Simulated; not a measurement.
# Phonons of TiAl under compression and expansion

TiAl in the hexagonal space group P6̄m2; a = 2.846 Å and c = 4.621 Å. Phonons computed with PBEsol in the unnamed code at this volume V and at 0.97 and 1.03 V.

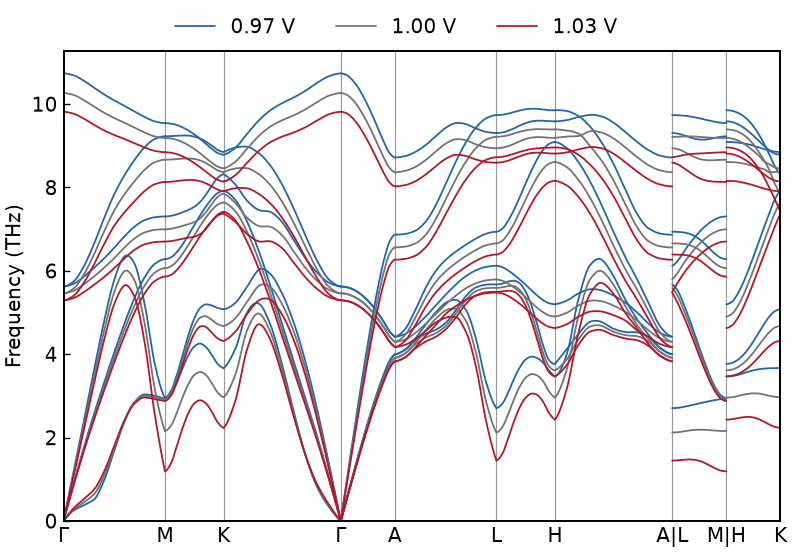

From 97 to 103 % of the volume the highest frequency goes from 10.74 THz to 9.82 THz. Not every branch softens on expansion: branch 1 between Γ and M, about 50 % of the way from Γ hardens.

The run says nothing on whether this crystal structure is the stable one.

Measured cost of this study's runs, whether or not they are used above (unnamed code, PBEsol, TiAl, 2 atoms, cutoff 420 eV), all on 4 threads of Arm Neoverse V2, shared host:

| run | k-mesh | q-mesh | runs | wall time |
| --- | --- | --- | --- | --- |
| SCF | 9×9×4 | – | 1 | 0.47 s |
| cell relaxation | 15×15×8 | – | 1 | 6.6 s |
| cell relaxation | 18×18×8 | – | 3 | 5.4 to 6.9 s each |
| DFPT phonons | 18×18×8 | – | 1 | 16 s |
| DFPT phonons | 18×18×8 | 6×6×4 | 3 | 11 min each |
